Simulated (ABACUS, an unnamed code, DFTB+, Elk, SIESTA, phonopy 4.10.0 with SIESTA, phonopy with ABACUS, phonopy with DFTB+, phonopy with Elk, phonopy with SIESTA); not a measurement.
# Li2O (Fm-3m): zone-centre modes from displaced atoms, part 2 of 3

Aim: the zone-centre modes of Li2O (Fm-3m) from the forces on displaced atoms, in more than one program.

ABACUS 3.10.1; DFT PBE, scalar-relativistic, plane waves, PseudoDojo norm-conserving pseudopotentials (first level; the others are named where they enter).

So far, highest optical zone-centre mode (no LO-TO term) (cm⁻¹): step 5 (force constants by phonopy, ABACUS PBE (own cell)) 522.

## (6) The level's own cell, SIESTA PBE SZP

A level has its own equilibrium cell, which is sought here; levels that aren't relaxed below take the first one's cell. Strictly confined atomic orbitals (SZP) keep the basis small; forces then carry an error of the basis and a ripple from the real-space grid.

This step: DFT PBE, numerical atomic orbitals (SZP), PseudoDojo norm-conserving pseudopotentials converted to PSML (SIESTA 5.4.2).

Contents of relax.py:

```python
import os
import numpy as np
from ase.io import read, write
from ase.units import Rydberg
from ase.calculators.siesta import Siesta
from ase.calculators.siesta.parameters import Species
from ase.constraints import FixSymmetry
from ase.optimize import BFGS
from ase.filters import FrechetCellFilter

def calculator(label):
    return Siesta(label='siesta', directory=label, command='mpirun -n 2 siesta < PREFIX.fdf > PREFIX.out', xc='PBE', basis_set='SZP',
                  energy_shift=0.005 * Rydberg, mesh_cutoff=800 * Rydberg, spin='non-polarized', pseudo_path=os.path.abspath('pseudo'), symlink_pseudos=True,
                  species=[Species(symbol=e, basis_set='SZP', pseudopotential=e + '.psml') for e in ['Li', 'O']],
                  fdf_arguments={'kgrid.MonkhorstPack': ['8 0 0 0.0', '0 8 0 0.0', '0 0 8 0.0'], 'SCF.DM.Tolerance': 1e-6, 'MaxSCFIterations': 200, 'SCF.MustConverge': True,
                                 'ElectronicTemperature': '0.01 eV', 'SCF.Mixer.Weight': 0.2, 'SCF.Mixer.History': 8, 'Diag.ParallelOverK': True, 'PAO.Polarization.NonPerturbative': True,
                                 'Grid.CellSampling': ['0.5 0.5 0.0', '0.5 0.0 0.5', '0.0 0.5 0.5']})

atoms = read('POSCAR')
atoms.set_constraint(FixSymmetry(atoms, symprec=1e-3))
atoms.calc = calculator('relax')
opt = BFGS(FrechetCellFilter(atoms), trajectory='relax.traj')
if not opt.run(fmax=0.002, steps=80):
    raise RuntimeError('relaxation not converged')
print('cell', atoms.cell.cellpar().round(4), 'volume per atom', round(atoms.get_volume() / len(atoms), 4))
```

Contents of POSCAR:

```
Li O 
 1.0000000000000000
    -2.3111184999999992    0.0000000000000000    2.3111184999999992
     0.0000000000000000    2.3111184999999996    2.3111184999999992
    -2.3111184999999992    2.3111184999999996    0.0000000000000000
 Li  O  
   2   1
Direct
  0.7500000000000000  0.7500000000000000  0.7500000000000000
  0.2500000000000000  0.2500000000000000  0.2500000000000000
 -0.0000000000000000  0.0000000000000000 -0.0000000000000000
```

Started as:

```
$ python relax.py
```

Log:

```text
[clock times left out]
Step          Energy          fmax
BFGS:    0     -844.887233        0.046476
BFGS:    1     -844.887323        0.043630
BFGS:    2     -844.887920        0.002152
BFGS:    3     -844.887920        0.000044
cell [ 3.2808  3.2808  3.2808 60.     60.     60.    ] volume per atom 8.3237
```

The steps of the relaxation:

```csv
step,energy less that of the first step (eV),largest force (eV/Å),volume (Å³)
1,0.0000,0.0002,24.69
2,-0.0001,0.0002,24.71
3,-0.0007,0.0003,24.96
4,-0.0007,0.0003,24.97
```

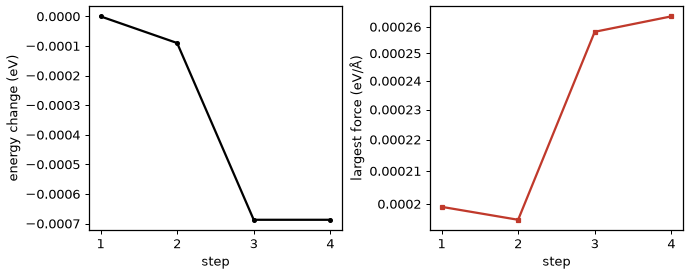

Energy and largest force along the relaxation.

```csv
"conventional cell, symmetrised",before,after,change
a (Å),4.622,4.640,+0.4 %
b (Å),4.622,4.640,+0.4 %
c (Å),4.622,4.640,+0.4 %
volume (Å³/atom),8.23,8.32,+1.1 %
```

Final coordinates:

```cif
data_structure
_symmetry_space_group_name_H-M 'P 1'
_symmetry_Int_Tables_number 1
_cell_length_a 3.2808
_cell_length_b 3.2808
_cell_length_c 3.2808
_cell_angle_alpha 60.000
_cell_angle_beta 60.000
_cell_angle_gamma 60.000
_cell_volume 24.97
loop_
_atom_site_label
_atom_site_type_symbol
_atom_site_fract_x
_atom_site_fract_y
_atom_site_fract_z
_atom_site_occupancy
Li1 Li 0.75000 0.75000 0.75000 1
Li2 Li 0.25000 0.25000 0.25000 1
O3 O 0.00000 0.00000 0.00000 1
```

Numbers from this step:

* volume per atom: 8.324 Å³

Its volume is 1.1 % above that of the first level.

## (7) Forces on displaced atoms, SIESTA PBE SZP (own cell)

Contents of forces.py:

```python
import os
import numpy as np
from ase.io import read, write
from ase.units import Rydberg
from ase.calculators.siesta import Siesta
from ase.calculators.siesta.parameters import Species
from glob import glob

def calculator(label):
    return Siesta(label='siesta', directory=label, command='mpirun -n 2 siesta < PREFIX.fdf > PREFIX.out', xc='PBE', basis_set='SZP',
                  energy_shift=0.005 * Rydberg, mesh_cutoff=800 * Rydberg, spin='non-polarized', pseudo_path=os.path.abspath('pseudo'), symlink_pseudos=True,
                  species=[Species(symbol=e, basis_set='SZP', pseudopotential=e + '.psml') for e in ['Li', 'O']],
                  fdf_arguments={'kgrid.MonkhorstPack': ['8 0 0 0.0', '0 8 0 0.0', '0 0 8 0.0'], 'SCF.DM.Tolerance': 1e-6, 'MaxSCFIterations': 200, 'SCF.MustConverge': True,
                                 'ElectronicTemperature': '0.01 eV', 'SCF.Mixer.Weight': 0.2, 'SCF.Mixer.History': 8, 'Diag.ParallelOverK': True, 'PAO.Polarization.NonPerturbative': True,
                                 'Grid.CellSampling': ['0.5 0.5 0.0', '0.5 0.0 0.5', '0.0 0.5 0.5']})

forces = []
for name in sorted(glob('POSCAR-*')):
    atoms = read(name, format='vasp')
    atoms.calc = calculator(name.replace('POSCAR', 'disp'))
    forces.append(atoms.get_forces())
    print(name, 'energy', round(atoms.get_potential_energy(), 6), 'eV  largest force', round(float(abs(forces[-1]).max()), 5), 'eV/A', flush=True)
np.save('forces.npy', np.array(forces))
```

Contents of POSCAR:

```
Li O 
 1.0000000000000000
    -2.3198963999999993    0.0000000000000000    2.3198963999999989
     0.0000000000000000    2.3198963999999989    2.3198963999999989
    -2.3198963999999993    2.3198963999999984    0.0000000000000000
 Li  O  
   2   1
Direct
  0.7499999999999999  0.7499999999999999  0.7500000000000001
  0.2500000000000001  0.2500000000000000  0.2500000000000000
 -0.0000000000000000  0.0000000000000000 -0.0000000000000000
```

Contents of displace.py:

```python
import phonopy
from phonopy.interface.calculator import read_crystal_structure, write_supercells_with_displacements

cell, info = read_crystal_structure('POSCAR', interface_mode='vasp')
ph = phonopy.Phonopy(cell, supercell_matrix=[1, 1, 1], primitive_matrix='P')
ph.generate_displacements(distance=0.01)
write_supercells_with_displacements('vasp', ph.supercell, ph.supercells_with_displacements)
ph.save('phonopy_disp.yaml')
print(len(ph.supercells_with_displacements), 'displaced supercells of', len(ph.supercell), 'atoms')
```

Started as:

```
$ python displace.py
$ python forces.py
```

Log:

```text
POSCAR-001 energy -844.88772 eV  largest force 0.03314 eV/A
POSCAR-002 energy -844.887692 eV  largest force 0.03233 eV/A
```

Worked out from the results:

| Quantity | Value |
| --- | --- |
| net force left over, by displaced cell | 2.40e-4, 4.00e-4 eV/Å |

The largest force component is 0.033 eV/Å.

## (8) Force constants by phonopy, SIESTA PBE SZP (own cell)

Contents of phonons.py:

```python
import numpy as np
import phonopy

ph = phonopy.load('phonopy_disp.yaml', produce_fc=False, is_nac=False)
f = np.load('forces.npy')
ph.forces = f - f.mean(axis=1, keepdims=True)
ph.produce_force_constants()
ph.symmetrize_force_constants()
ph.run_qpoints([[0, 0, 0]])
print('THz', np.round(ph.qpoints.frequencies[0], 3))
ph.set_irreps([0, 0, 0], degeneracy_tolerance=0.05)
ph.show_irreps()
```

Started as:

```
$ python phonons.py
```

Log:

```text
THz [-0.     0.     0.    12.223 12.223 12.223 15.812 15.812 15.812]

-------------------------------
  Irreducible representations
-------------------------------
q-point: [0. 0. 0.]
Point group: m-3m
Point group at q-point: m-3m

Original rotation matrices:

     1         2         3         4         5         6
 --------  --------  --------  --------  --------  --------
  1  0  0  -1  0  0   1  1  1  -1 -1 -1   0  1  0   0 -1  0
  0  1  0   0 -1  0   0  0 -1   0  0  1   1  0  0  -1  0  0
  0  0  1   0  0 -1  -1  0  0   1  0  0  -1 -1 -1   1  1  1

     7         8         9        10        11        12
 --------  --------  --------  --------  --------  --------
  0  0 -1   0  0  1   0  0  1   0  0 -1  -1  0  0   1  0  0
  1  1  1  -1 -1 -1  -1 -1 -1   1  1  1   0 -1  0   0  1  0
  0 -1  0   0  1  0   1  0  0  -1  0  0   1  1  1  -1 -1 -1

    13        14        15        16        17        18
 --------  --------  --------  --------  --------  --------
 -1 -1 -1   1  1  1   0 -1  0   0  1  0   0  0  1   0  0 -1
  0  0  1   0  0 -1  -1  0  0   1  0  0   0  1  0   0 -1  0
  0  1  0   0 -1  0   0  0 -1   0  0  1  -1 -1 -1   1  1  1

    19        20        21        22        23        24
 --------  --------  --------  --------  --------  --------
 -1  0  0   1  0  0  -1 -1 -1   1  1  1   0 -1  0   0  1  0
  0  0 -1   0  0  1   1  0  0  -1  0  0   1  1  1  -1 -1 -1
  0 -1  0   0  1  0   0  0  1   0  0 -1  -1  0  0   1  0  0

    25        26        27        28        29        30
 --------  --------  --------  --------  --------  --------
  1  0  0  -1  0  0   1  1  1  -1 -1 -1   0  1  0   0 -1  0
 -1 -1 -1   1  1  1   0 -1  0   0  1  0   0  0  1   0  0 -1
  0  1  0   0 -1  0   0  0 -1   0  0  1   1  0  0  -1  0  0

    31        32        33        34        35        36
 --------  --------  --------  --------  --------  --------
  0  0 -1   0  0  1  -1 -1 -1   1  1  1   0 -1  0   0  1  0
[...]
37        38        39        40        41        42
 --------  --------  --------  --------  --------  --------
[...]
43        44        45        46        47        48
 --------  --------  --------  --------  --------  --------
[...]
Transformation matrix:

-0.500  0.000 -0.500
 0.000  0.500  0.500
 0.500  0.500  0.000

Rotation matrices after transformation matrix:

     E         i        C4        S4       C4^2       sgh
 --------  --------  --------  --------  --------  --------
[...]
C4        S4       C4^2       sgh       C2        sgd
 --------  --------  --------  --------  --------  --------
[...]
C4^2       sgh       C2        sgd       C3        S6
 --------  --------  --------  --------  --------  --------
[...]
C2        sgd       C3        S6        C4        S4
 --------  --------  --------  --------  --------  --------
[...]
C3        S6        C2        sgd       C3        S6
 --------  --------  --------  --------  --------  --------
[...]
C4        S4        C3        S6        C4        S4
 --------  --------  --------  --------  --------  --------
[...]
0  1  0   0 -1  0   0  0  1   0  0 -1   0  0  1   0  0 -1
  1  0  0  -1  0  0   1  0  0  -1  0  0   0 -1  0   0  1  0

    C3        S6        C2        sgd       C3        S6
 --------  --------  --------  --------  --------  --------
  0 -1  0   0  1  0  -1  0  0   1  0  0   0 -1  0   0  1  0
  0  0  1   0  0 -1   0  0  1   0  0 -1   0  0 -1   0  0  1
 -1  0  0   1  0  0   0  1  0   0 -1  0   1  0  0  -1  0  0

    C2        sgd       C3        S6        C4        S4
 --------  --------  --------  --------  --------  --------
 -1  0  0   1  0  0   0  1  0   0 -1  0   1  0  0  -1  0  0
  0  0 -1   0  0  1   0  0 -1   0  0  1   0  0 -1   0  0  1
  0 -1  0   0  1  0  -1  0  0   1  0  0   0  1  0   0 -1  0

Character table:

  1 (  -0.000): T1u
    ( 3,   0.0) ( 3, 180.0) ( 1,   0.0) ( 1, 180.0) ( 1, 180.0) ( 1,   0.0)
    ( 1,   0.0) ( 1, 180.0) ( 1, 180.0) ( 1,   0.0) ( 1, 180.0) ( 1,   0.0)
    ( 1, 180.0) ( 1,   0.0) ( 1, 180.0) ( 1,   0.0) ( 0,   0.0) ( 0,   0.0)
    ( 1, 180.0) ( 1,   0.0) ( 0,   0.0) ( 0,   0.0) ( 1,   0.0) ( 1, 180.0)
    ( 0,   0.0) ( 0,   0.0) ( 1, 180.0) ( 1,   0.0) ( 0,   0.0) ( 0,   0.0)
    ( 1,   0.0) ( 1, 180.0) ( 0,   0.0) ( 0,   0.0) ( 1,   0.0) ( 1, 180.0)
    ( 0,   0.0) ( 0,   0.0) ( 1, 180.0) ( 1,   0.0) ( 0,   0.0) ( 0,   0.0)
    ( 1, 180.0) ( 1,   0.0) ( 0,   0.0) ( 0,   0.0) ( 1,   0.0) ( 1, 180.0)

  4 (  12.223): T1u
    ( 3,   0.0) ( 3, 180.0) ( 1,   0.0) ( 1, 180.0) ( 1, 180.0) ( 1,   0.0)
    ( 1,   0.0) ( 1, 180.0) ( 1, 180.0) ( 1,   0.0) ( 1, 180.0) ( 1,   0.0)
    ( 1, 180.0) ( 1,   0.0) ( 1, 180.0) ( 1,   0.0) ( 0,   0.0) ( 0,   0.0)
    ( 1, 180.0) ( 1,   0.0) ( 0,   0.0) ( 0,   0.0) ( 1,   0.0) ( 1, 180.0)
    ( 0,   0.0) ( 0,   0.0) ( 1, 180.0) ( 1,   0.0) ( 0,   0.0) ( 0,   0.0)
    ( 1,   0.0) ( 1, 180.0) ( 0,   0.0) ( 0,   0.0) ( 1,   0.0) ( 1, 180.0)
    ( 0,   0.0) ( 0,   0.0) ( 1, 180.0) ( 1,   0.0) ( 0,   0.0) ( 0,   0.0)
    ( 1, 180.0) ( 1,   0.0) ( 0,   0.0) ( 0,   0.0) ( 1,   0.0) ( 1, 180.0)

  7 (  15.812): T2g
    ( 3,   0.0) ( 3,   0.0) ( 1, 180.0) ( 1, 180.0) ( 1, 180.0) ( 1, 180.0)
    ( 1, 180.0) ( 1, 180.0) ( 1, 180.0) ( 1, 180.0) ( 1,   0.0) ( 1,   0.0)
    ( 1, 180.0) ( 1, 180.0) ( 1,   0.0) ( 1,   0.0) ( 0,   0.0) ( 0,   0.0)
    ( 1,   0.0) ( 1,   0.0) ( 0,   0.0) ( 0,   0.0) ( 1, 180.0) ( 1, 180.0)
    ( 0,   0.0) ( 0,   0.0) ( 1,   0.0) ( 1,   0.0) ( 0,   0.0) ( 0,   0.0)
    ( 1, 180.0) ( 1, 180.0) ( 0,   0.0) ( 0,   0.0) ( 1, 180.0) ( 1, 180.0)
    ( 0,   0.0) ( 0,   0.0) ( 1,   0.0) ( 1,   0.0) ( 0,   0.0) ( 0,   0.0)
    ( 1,   0.0) ( 1,   0.0) ( 0,   0.0) ( 0,   0.0) ( 1, 180.0) ( 1, 180.0)
```

Numbers from this step:

```
highest optical zone-centre mode (no LO-TO term) : 527.4 cm⁻¹
lowest optical zone-centre mode                  : 407.7 cm⁻¹
```

No LO-TO term; unit eigenvectors of the mass-weighted matrix. Modes at Γ, with each element's share of the kinetic energy:

```csv
mode,frequency (cm⁻¹),symmetry,Li %,O %
1,0.0,T1u,46,54
2,0.0,T1u,46,54
3,0.0,T1u,46,54
4,407.7,T1u,54,46
5,407.7,T1u,54,46
6,407.7,T1u,54,46
7,527.4,T2g,100,0
8,527.4,T2g,100,0
9,527.4,T2g,100,0
```

The highest optical mode goes from 522 cm⁻¹ in the first level to 527 cm⁻¹, in a cell 1.1 % larger.

## (9) The two compared: ABACUS PBE PseudoDojo 72 (own cell) and SIESTA PBE SZP (own cell)

Both runs label their modes, so like is set beside like.

Worked out from the results:

| Item | Value |
| --- | --- |
| root-mean-square difference | 13.73 cm⁻¹ |
| largest difference | 18.53 cm⁻¹ |

Optical modes, paired by symmetry label. Frequencies side by side, by row:

```csv
q (reciprocal lattice),mode,ABACUS PBE PseudoDojo 72 (own cell) (cm⁻¹),SIESTA PBE SZP (own cell) (cm⁻¹)
0 0 0,4,426.2,407.7
0 0 0,5,426.2,407.7
0 0 0,6,426.2,407.7
0 0 0,7,521.6,527.4
0 0 0,8,521.6,527.4
0 0 0,9,521.6,527.4
```

The largest difference on the solved modes is 18.5 cm⁻¹, 3.6 % of the first level's highest frequency, on a mode that goes from 426 to 408 cm⁻¹.

[end of part 2 of 3]

[Host names and launcher messages were left out of these logs when they were recorded.]

[Logs are printed without paths, hosts, clocks, repeated set-up lines and the standing remarks that a program may print on its own settings, such as how far it seeks lower states.]

[Hosts, paths, dates, database ids (printed as entryN), source tags and the programs' standing remarks are cut or masked in the printed files.]
